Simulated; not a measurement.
# Neighbours in LaSi₂, shell by shell

LaSi₂, tetragonal, space group I4₁/amd (No. 141), a = 4.266 Å and c = 13.846 Å. The picture shows the structure after relaxing cell and atoms with PBEsol.

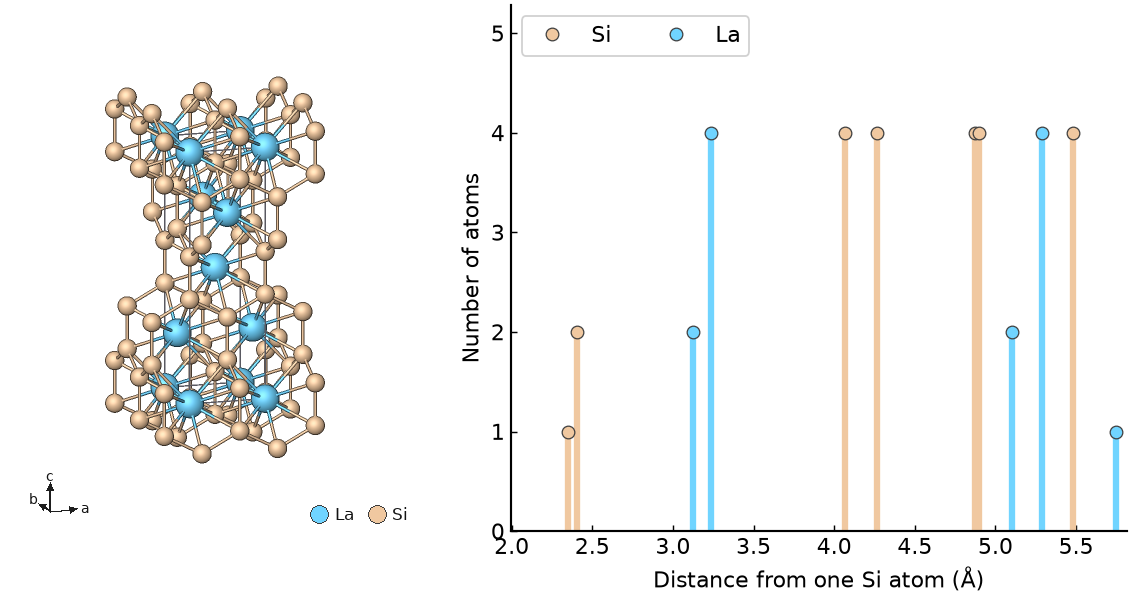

Counting outward from one Si, the atoms come in shells: 1 Si at 2.35 Å, 2 Si at 2.41 Å, 2 La at 3.13 Å and 4 La at 3.24 Å. A pair distribution function has its peaks at these distances, each broadened by the atoms' motion. The nearest atoms are Si themselves.

| distance (Å) | element | atoms |
| --- | --- | --- |
| 2.349 | Si | 1 |
| 2.406 | Si | 2 |
| 3.127 | La | 2 |
| 3.237 | La | 4 |
| 4.066 | Si | 4 |
| 4.266 | Si | 4 |
| 4.870 | Si | 4 |
| 4.898 | Si | 4 |
| 5.103 | La | 2 |
| 5.289 | La | 4 |
| 5.479 | Si | 4 |
| 5.748 | La | 1 |

Measured cost: 2.6 min on 4 threads of Arm Neoverse V2, shared host (cell relaxation, PBEsol, spin-orbit, LaSi2, 6 atoms, k-mesh 10×10×10, cutoff 420 eV).
